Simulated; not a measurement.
**Run report: GePt, band-structure calculation (part 1 of 2)**

The run: band-structure calculation of GePt (slab, 20 atoms in the cell). Method and program: DFT PBE, scalar-relativistic, plane waves, PAW, no spin polarisation.

The structure derives from an entry of the Crystallography Open Database. It belongs to a series of runs on one base structure; here: bands of the relaxed slab. Figures and captions count atoms from 1; the log counts them from 0 in places.

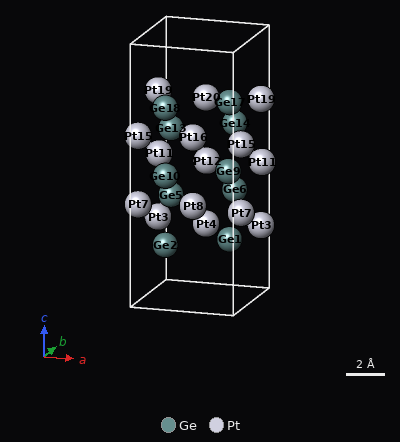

The structure (spheres-only view of the cell of the calculation, with the vacuum cut short, seen slightly off an axis; atoms are numbered from 1 in the order of the input). An atom can appear more than once, as a periodic image.

The input
```yaml
crystal:
  lattice:
    - [5.8271351399, 0.0, 0.0]
    - [0.0, 6.1905450806, 0.0]
    - [0.0, 0.0, 22.4890375214]
  atoms:
    - { symbol: Ge, position: [0.8143252763, 0.4295427271, 0.3304210161] }
    - { symbol: Ge, position: [0.3143252763, 0.0704572729, 0.3304210161] }
    - { symbol: Pt, position: [-0.0083129768, 0.7997885173, 0.343945871] }
    - { symbol: Pt, position: [0.4916870232, 0.7002114827, 0.343945871] }
    - { symbol: Ge, position: [0.1930959224, 0.5798625084, 0.417543011] }
    - { symbol: Ge, position: [0.6930959224, 0.9201374916, 0.417543011] }
    - { symbol: Pt, position: [1.0038020097, 0.2024588536, 0.4153169039] }
    - { symbol: Pt, position: [0.5038020097, 0.2975411464, 0.4153169039] }
    - { symbol: Ge, position: [0.8091154659, 0.4111117038, 0.4999999983] }
    - { symbol: Ge, position: [0.3091154659, 0.0888882962, 0.4999999983] }
    - { symbol: Pt, position: [7.81912e-05, 0.8028827812, 0.5000000022] }
    - { symbol: Pt, position: [0.5000781912, 0.6971172188, 0.5000000022] }
    - { symbol: Ge, position: [0.1930959324, 0.5798625025, 0.5824569915] }
    - { symbol: Ge, position: [0.6930959324, 0.9201374975, 0.5824569915] }
    - { symbol: Pt, position: [1.0038020333, 0.2024588482, 0.5846830916] }
    - { symbol: Pt, position: [0.5038020333, 0.2975411518, 0.5846830916] }
    - { symbol: Ge, position: [0.8143252921, 0.4295427237, 0.6695789812] }
    - { symbol: Ge, position: [0.3143252921, 0.0704572763, 0.6695789812] }
    - { symbol: Pt, position: [-0.0083129633, 0.7997885153, 0.6560541331] }
    - { symbol: Pt, position: [0.4916870367, 0.7002114847, 0.6560541331] }
basis:
  ecutwfc: 420
kpoints:
  mp_grid: { grid: [6, 6, 1] }
  band_path:
    path: [[0.5, 0, 0], [0, 0, 0], [0, 0.5, 0], [0.5, 0.5, 0], [0, 0, 0]]
    npoints: 12
hamiltonian:
  xc: pbe
scf:
  occupations: { method: gaussian, width: 0.1 }
  n_extra_bands: 46
output:
  forces: true
  eigenvalues: true
  populations: true
  fatbands: true
  write_density: true
  write_potential: true
  elf: true
  volumetric_format: npy
efield:
  axis: 3
  dipole_correction: true
  ramp_width: 0.04
```

Launched with:
```bash
dft run input.yaml --threads 8 --pin off --max-ram 15360MiB --backend cpu --events-out ev --progress --plain --runs-dir out
```

Log
```
scf.n_extra_bands = 46 over 160 filled bands (N_el = 320.0): the run solves 206 bands
Engine: dft, aarch64-unknown-linux-gnu
Pseudopotentials: kind: paw
Pseudopotential: Ge, paw, valence charge 14, recommended cutoff 420 eV (normal), Ge.paw
Pseudopotential: Pt, paw, valence charge 18, recommended cutoff 420 eV (normal), Pt.paw
Functional definition: PBE
  parameter kappa = 0.804
  parameter beta = 0.06672455060314922
  exchange = pbe_x(kappa = kappa, mu = beta*pi^2/3)
  correlation = pbe_c(beta = beta)
Crystal: 20 atoms, lattice volume = 811.250 Å³
Basis set: ecut = 420 eV, 15857 PW (Γ), exchange–correlation on 80×90×320 points (8 copies of the dense FFT grid, shifted against one another)
Bands: 206, of which v1, the nominal top of the filled ones, is band 160 counted from 1 (159 counted from 0)
Symmetry: 2 space group operations
k-points: 16 of 36 (time reversal used)
Non-local potential: Ge, projectors of the file, l = 0: 2, l = 1: 2, l = 2: 3, l = 3: 1
Non-local potential: Pt, projectors of the file, l = 0: 3, l = 1: 2, l = 2: 2, l = 3: 1
PAW form: soft (Blöchl's): semilocal exchange-correlation on the pseudo side does not see the compensation charge
PAW one-centre angular grid: Ge, 590 points (default); XC on 64 Gauss nodes
PAW one-centre angular grid: Pt, 590 points (default); XC on 64 Gauss nodes
Initial density: superposition of atomic densities (neutral atoms: chi_scale 0, normalization atom), corrected by the library's trained network
Initial wavefunctions: pseudopotential atomic-orbital guess
Functional: x = pbe(κ = 0.804, μ = 0.2195149727645171), c = pbe(β = 0.06672455060314922)
SCF iter   1: F=—  HF=-168184.317016 eV  |F-HF|=—  |Δ(HF+E_count)|=         —  Δρ=3.63e-3  dr2=4.12e-1  ethr=1.77e-3  p=-0.000 e·Å  D=-1.90e-9 V/Å  ΔV_dip=0.00 eV  dr2_dipole=6.08e-9  V_vac-E_F(+/−)=4.77/4.77 eV  ⟨swp⟩=7.1  Hψ=13197  notcnv=0  defer=338
efield: sawtooth ramp at fractional position 0.9800 (placed from the atoms, in the widest stretch of the axis that holds none; the zero of the levels goes with the place), width 0.0400; the density the first Hamiltonian is built on has a dipole p = -0.000 e·Å; the dipole correction subtracts the counter field D = -1.90e-9 V/Å, which shifts the + side's vacuum level by +0.00 eV against the − side's; the planar-averaged density in the ramp window peaks in size at 1.7e-5 e/Å³
preconditioner: auto → LDOS  [metal: Δε(μ)=0.076 eV  Ē_g=17.542 eV  σ=0.100 eV  W_gap=0.39  n_scr=172 (ndim 8)  ℏωp=20.2 eV  f_vac=0.532  D(μ)=9.25/eV (n_scr^D=38)  β→1.0]
SCF iter   2: F=—  HF=-168184.288866 eV  |F-HF|=—  |Δ(HF+E_count)|=   2.82e-2  Δρ=1.74e-3  dr2=6.39e-2  ethr=1.29e-4  p=0.000 e·Å  D=3.55e-6 V/Å  ΔV_dip=-0.00 eV  dr2_dipole=6.97e-9  V_vac-E_F(+/−)=4.87/4.87 eV  ⟨swp⟩=2.0  Hψ=4725  notcnv=0  defer=415
SCF iter   3: F=—  HF=-168184.281768 eV  |F-HF|=—  |Δ(HF+E_count)|=   7.10e-3  Δρ=7.07e-4  dr2=1.43e-2  ethr=2.00e-5  p=0.000 e·Å  D=2.28e-6 V/Å  ΔV_dip=-0.00 eV  dr2_dipole=1.45e-9  V_vac-E_F(+/−)=4.84/4.84 eV  ⟨swp⟩=2.1  Hψ=4974  notcnv=0  defer=415
SCF iter   4: F=—  HF=-168184.279618 eV  |F-HF|=—  |Δ(HF+E_count)|=   2.15e-3  Δρ=1.56e-4  dr2=4.09e-4  ethr=4.46e-6  p=0.000 e·Å  D=8.64e-7 V/Å  ΔV_dip=-0.00 eV  dr2_dipole=1.25e-10  V_vac-E_F(+/−)=4.84/4.84 eV  ⟨swp⟩=2.1  Hψ=3804  notcnv=0  defer=415
SCF iter   5: F=—  HF=-168184.279542 eV  |F-HF|=—  |Δ(HF+E_count)|=   7.61e-5  Δρ=5.17e-5  dr2=6.97e-5  ethr=1.28e-7  p=0.000 e·Å  D=5.00e-7 V/Å  ΔV_dip=-0.00 eV  dr2_dipole=2.48e-11  V_vac-E_F(+/−)=4.84/4.84 eV  ⟨swp⟩=3.0  Hψ=4845  notcnv=0  defer=415
SCF iter   6: F=—  HF=-168184.279078 eV  |F-HF|=—  |Δ(HF+E_count)|=   4.64e-4  Δρ=1.64e-5  dr2=4.12e-6  ethr=2.18e-8  p=0.000 e·Å  D=2.19e-7 V/Å  ΔV_dip=-0.00 eV  dr2_dipole=4.67e-12  V_vac-E_F(+/−)=4.84/4.84 eV  ⟨swp⟩=2.0  Hψ=3810  notcnv=0  defer=415
SCF iter   7: F=—  HF=-168184.279080 eV  |F-HF|=—  |Δ(HF+E_count)|=   1.71e-6  Δρ=5.26e-6  dr2=2.58e-7  ethr=1.29e-9  p=0.000 e·Å  D=7.93e-8 V/Å  ΔV_dip=-0.00 eV  dr2_dipole=9.81e-15  V_vac-E_F(+/−)=4.84/4.84 eV  ⟨swp⟩=2.7  Hψ=4441  notcnv=0  defer=415
SCF iter   8: F=-168184.279080 eV  HF=-168184.279080 eV  |F-HF|=1.31e-7  |Δ(HF+E_count)|=   3.80e-7  Δρ=1.96e-6  dr2=4.75e-8  ethr=3.13e-11  p=0.000 e·Å  D=2.33e-8 V/Å  ΔV_dip=-0.00 eV  dr2_dipole=1.75e-16  V_vac-E_F(+/−)=4.84/4.84 eV  ⟨swp⟩=22.7  Hψ=30194  notcnv=0
SCF 1 converged in 8 iterations: F = -168184.279080 eV  dr2 = 4.75e-8
  greatest PAW one-centre occupation: 1.000 electrons in one spin orbital (limit 2), on the Pt atom at site 15 (counted from 0), in its partial waves of l = 0
NSCF: frozen V_eff on 49 k-points
efield: sawtooth ramp at fractional position 0.9800 (kept from the solve that this one continues, or follows in the run), width 0.0400; the density the first Hamiltonian is built on has a dipole p = 0.000 e·Å; the dipole correction subtracts the counter field D = 2.33e-8 V/Å, which shifts the + side's vacuum level by -0.00 eV against the − side's; the planar-averaged density in the ramp window peaks in size at 1.1e-5 e/Å³
WARN: The output density's exchange-correlation potential varies sharply where the density is thin. Do not read a vacuum level from v_tot or v_xc, or from such a field of the output density. On a cell that repeats whose density bears no net charge and no dipole along the vacuum's axis use v_es (v_loc + v_h of the components); under efield.dipole_correction with no amplitude use v_es + v_field, which holds any external_charges[].barrier, or the levels of the report's work_function block, which leave it out; under a non-zero efield.amplitude the vacuum is tilted and has no level; on a cell that repeats and bears such a dipole with no correction it is tilted too, and efield.dipole_correction with no amplitude gives each side of its ramp a level where efield: is served; in a cell that repeats whose density bears a net charge (total_charge, or a fill off its count) it is curved and has none; of a slab under crystal.periodic whose density bears no net charge use v_es, which has a level on each side, short of where the two are joined; of another it falls or rises all the way out and has none; of a slab beside external_charges read slab_vacuum_level instead, which it has where they leave it neutral. The grid or the basis barely resolves most such structure, and the values can differ between equally converged runs; as a rule a tighter scf.convergence.dr2_threshold does not remove it. Where the density itself ripples (under the LDA too) a higher basis.ecutwfc lessens it. The files hold the spikes' plane waves up to the density's cutoff. Files: v_tot_of_output_density and the like, and their columns of v_z.tsv (output.write_potential); v_xc_of_output_density and the like, and their columns of v_comp_z.tsv (output.write_potential_components). Measured: with its Gaussian average of σ = 0.25 Å subtracted twice, the exchange-correlation potential is over 0.1 eV at 138 of the grid points where the equally averaged density (valence and model cores) is under 1e-3 e/Å³, and 0.258 eV at the most among them, at an averaged density of 1.5e-8 e/Å³. The input density's (outcome.potential() and, of a run that writes arrays, v_tot and v_xc) is over 0.1 eV, so measured, at 347 points of its own thin density, 0.148 eV at the most. See output.write_potential in the manual, Limitations
SCF converged after 8 iterations
Free energy (F): -168184.279080 eV
Harris-Foulkes:  -168184.279080 eV  (|F-HF|=1.31e-7)
Internal energy: -168184.232317 eV  (E = F + TS)
E sigma→0 (E₀):  -168184.255699 eV
Entropy (-TS):   -0.046764 eV (-2.338 meV/atom)
Fermi energy:    4.061060 eV
Dipole field:    D = 0.000000 V/Å  (p = 0.000000 e·Å, saw-weighted, corrected)
Work function:   Φ+ = 4.8378 eV   Φ− = 4.8378 eV
Levels:          The Fermi level and band energies are counted from a zero that moves with the ramp; work functions are not
--- Per-component energies (eV) ---
  E_band       = -6879.267267
  E_kinetic    = 7492.850331
  E_local      = -381790.603832  (includes V_loc(G=0)·N_el)
  E_nonlocal   = 6176.189856
  E_hartree    = 185461.350922
  E_xc         = -3372.091412
  E_vxc        = -3671.995601  (∫ρ·V_xc dr)
  E_paw        = -114736.161469  (= ΣΔE_a)
  E_vpaw       = -6008.381780  (= ΣTr[D̂ρ^β])
  E_aug_tail   = 0.005055  (compensation charges beyond the density's cutoff)
  E_efield     = 0.000000  (sawtooth field / dipole correction)
  E_vefield    = -0.000000  (∫n·V_field dr)
  E_ewald      = 132584.228231
  E_smearing   = -0.046764  (= −TS)
  E_closure    = -0.000000  (closes the sum)
  Σ components = -168184.279080   (vs F -168184.279080, Δ=0.00e0)
--- Forces (eV/Å), atoms counted from 1 ---
  atom   1  Ge     0.00227736     0.00095816    -0.00122876
  atom   2  Ge     0.00227736    -0.00095816    -0.00122876
  atom   3  Pt    -0.00101175     0.00137338    -0.00360644
  atom   4  Pt    -0.00101175    -0.00137338    -0.00360644
  atom   5  Ge    -0.00180700    -0.00052027     0.00099221
  atom   6  Ge    -0.00180700     0.00052027     0.00099221
  atom   7  Pt     0.00092073     0.00725341     0.00296895
  atom   8  Pt     0.00092073    -0.00725341     0.00296895
  atom   9  Ge    -0.00127338     0.00709271     0.00000013
  atom  10  Ge    -0.00127338    -0.00709271     0.00000013
  atom  11  Pt     0.00052541     0.00480321    -0.00000003
  atom  12  Pt     0.00052541    -0.00480321    -0.00000003
  atom  13  Ge    -0.00180696    -0.00052000    -0.00099192
  atom  14  Ge    -0.00180696     0.00052000    -0.00099192
  atom  15  Pt     0.00092046     0.00725350    -0.00296871
  atom  16  Pt     0.00092046    -0.00725350    -0.00296871
  atom  17  Ge     0.00227729     0.00095803     0.00122879
  atom  18  Ge     0.00227729    -0.00095803     0.00122879
  atom  19  Pt    -0.00101173     0.00137343     0.00360614
  atom  20  Pt    -0.00101173    -0.00137343     0.00360614
  max |Σ_I F_I| component: 2.09e-5 eV/Å
--- Band table (eV; the first three rows and the last of 16) ---
  k-point 0: bands = ["-94.6308", "-94.6272", "-94.5823", "-94.5823", "-94.5784", "-94.5784", "-94.0802", "-94.0802", "-94.0763", "-94.0763", "-48.9670", "-48.9237", "-48.9223", "-48.8966", "-48.8955", "-48.8700", "-48.8650", "-48.8585", "-48.8392", "-48.8317", "-48.8293", "-48.8153", "-48.7809", "-48.7787", "-48.7686", "-48.7686", "-48.7681", "-48.7663", "-48.4902", "-48.4902", "-48.4353", "-48.4353", "-48.3778", "-48.3778", "-48.3186", "-48.3186", "-48.2026", "-48.2025", "-48.1937", "-48.1937",
      "-20.7868", "-20.7839", "-20.7825", "-20.7800", "-20.7520", "-20.7503", "-20.7447", "-20.7439", "-20.7368", "-20.7358", "-20.7199", "-20.7172", "-20.7099", "-20.7098", "-20.7096", "-20.7080", "-20.7059", "-20.7030", "-20.6977", "-20.6953", "-20.6939", "-20.6938", "-20.6887", "-20.6887", "-20.6885", "-20.6857", "-20.6824", "-20.6818", "-20.6800", "-20.6779", "-20.3474", "-20.3474", "-20.3467", "-20.3467", "-20.3389", "-20.3389", "-20.3384", "-20.3384", "-20.3279", "-20.3279",
      "-20.3271", "-20.3271", "-20.2998", "-20.2998", "-20.2898", "-20.2898", "-20.2838", "-20.2838", "-20.2809", "-20.2809", "-7.9970", "-6.9396", "-5.5110", "-5.3108", "-5.1084", "-4.9977", "-4.6715", "-4.6386", "-3.9545", "-3.9072", "-2.7711", "-2.4479", "-2.3381", "-1.8773", "-1.5506", "-1.4120", "-1.3104", "-1.1154", "-0.9411", "-0.9220", "-0.8857", "-0.7666", "-0.6784", "-0.6613", "-0.4139", "-0.4030", "-0.3740", "-0.3712", "-0.2604", "-0.2223",
      "-0.0668", "0.0086", "0.2539", "0.2793", "0.3256", "0.4345", "0.6612", "0.7149", "0.7157", "0.7455", "0.8996", "0.9384", "1.2324", "1.2831", "1.3146", "1.3227", "1.4182", "1.4184", "1.4714", "1.5165", "1.5655", "1.6439", "1.6810", "1.8973", "1.9633", "1.9725", "2.0212", "2.1040", "2.1496", "2.1566", "2.2858", "2.4730", "2.6230", "3.1226", "3.2793", "3.5039", "3.5552", "3.6048", "3.6685", "3.7406",
      "4.2210", "4.3413", "4.5222", "4.8386", "5.3378", "5.3550", "5.5107", "5.8620", "5.9160", "6.2253", "6.7101", "6.7135", "6.7208", "6.9370", "7.5702", "7.5852", "7.8008", "7.9797", "8.0885", "8.0988", "8.2000", "8.3025", "8.5904", "8.6535", "8.6603", "9.3306", "9.5490", "9.6688", "9.7813", "9.9520", "10.2497", "10.7221", "11.0647", "11.2027", "11.6142", "11.6494", "11.6652", "12.0875", "12.1264", "12.3304",
      "12.3642", "12.3867", "12.6843", "12.7521", "12.8337", "12.9132"]
```

Timing: the PBE single point behind this (20 atoms in its input) took 5.1 min of wall time on 8 threads of Arm Neoverse V2, with a peak memory of 9.8 GiB. The host was shared, so the time is rough. The program was a development build.
